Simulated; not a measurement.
# Atomic motion in the optical modes of CdF₂

CdF₂ in the cubic space group Fm3̄m. Drawn is one of the zone-centre modes. The arrows give direction and relative size of each atom's displacement. Modes computed with LDA by linear response (a plane-wave cutoff of 1279 eV and 8 × 8 × 8 k-points).

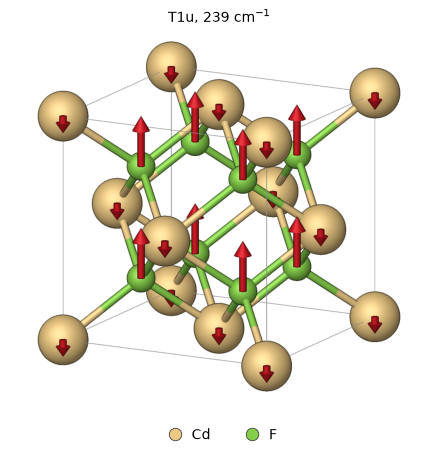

The T1u mode at 239 cm⁻¹ is threefold, so the motion can also point elsewhere; in it F has 75 % of the kinetic energy. It absorbs infrared light. The electric field that a polar vibration sets up near the zone centre splits off a longitudinal mode at a higher frequency, which isn't drawn here.

Cost of the run (DFPT phonons and Raman tensors, LDA, CdF2, 3 atoms, k-mesh 8×8×8, cutoff 1278.9 eV): 60 s of wall time on 16 threads of Arm Neoverse V2, shared host.
